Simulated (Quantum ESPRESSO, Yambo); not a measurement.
Two runs on SnO2 (Cassiterite).

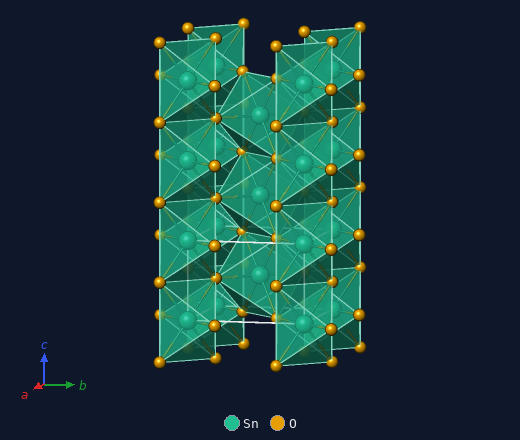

The structure (tin teal, oxygen orange). 1×1×3 cells are drawn. Some periodic images of atoms are drawn too.

It takes space group P4_2/mnm (No. 136, tetragonal). The conventional cell has a = 4.738 Å, b = 4.738 Å, c = 3.187 Å, α = 90.00°, β = 90.00°, γ = 90.00°. Sn has 6 O at 2.05 to 2.06 Å nearest. Nearest to O lie 3 Sn at 2.05 to 2.06 Å. Farther neighbours and most contacts between anions are not listed.

```xyz
6
Lattice="4.7380 0.0000 0.0000 0.0000 4.7380 0.0000 0.0000 0.0000 3.1865" Properties=species:S:1:pos:R:3 pbc="T T T"
Sn    0.0000    0.0000    0.0000
Sn    2.3690    2.3690    1.5933
O     1.4550    1.4550    0.0000
O     0.9140    3.8240    1.5933
O     3.2830    3.2830    0.0000
O     3.8240    0.9140    1.5933
```

The cell and positions come from the Crystallography Open Database and are kept as given unless a step says otherwise.

The first (Yambo, G0W0 on PBE, norm-conserving files, 4×4×4 mesh, 121 bands, screening to 122.5 eV, Godby-Needs plasmon pole) moved the gap on the mesh from 1.29 eV to 2.73 eV.

Question: What gap does the second give (Yambo, one-shot COHSEX on PBE, norm-conserving files, 4×4×4 mesh, 121 bands, screening to 122.5 eV, static)?

3.70 eV, that is +0.97 eV from the first. The static limit lacks the factor Z and usually overshoots.

In the one-shot COHSEX run levels were corrected at 1 k point alone, so a gap called «on the mesh» is the least over those, and an edge elsewhere would be missed.

The 4×4×4 mesh is coarse for this cell, which bears on the long-range parts of exchange and screening.

Wall times in the study that this comes from, which may hold more runs than are used here (PBE, SnO2, 6 atoms, cutoff 84 Ry), all on 4 MPI ranks of Arm Neoverse V1, shared host:

| program | run | k-mesh | bands | wall time |
| --- | --- | --- | --- | --- |
| Quantum ESPRESSO's pw.x | SCF | 4×4×6 | – | 36 s |
| Quantum ESPRESSO's pw.x | states at fixed density | 4×4×4 | 247 | 1.8 min |

Each time is that of one step. Some steps read the files of earlier runs, which need not all be listed here.

[Paths, hosts, dates, memory and timing lines, banners, echoed tables and standing remarks are left out of the program output.]

[Logs are printed without paths, hosts, clocks, repeated set-up lines and the standing remarks that a program may print on its own settings, such as how far it seeks lower states.]

[Runs of the session that timed out or met a known fault of the program may be left out.]

[Hosts, paths, dates, database ids (printed as entryN), source tags and the programs' standing remarks are cut or masked in the printed files.]

[This study's Quantum ESPRESSO runs used version 7.5.]
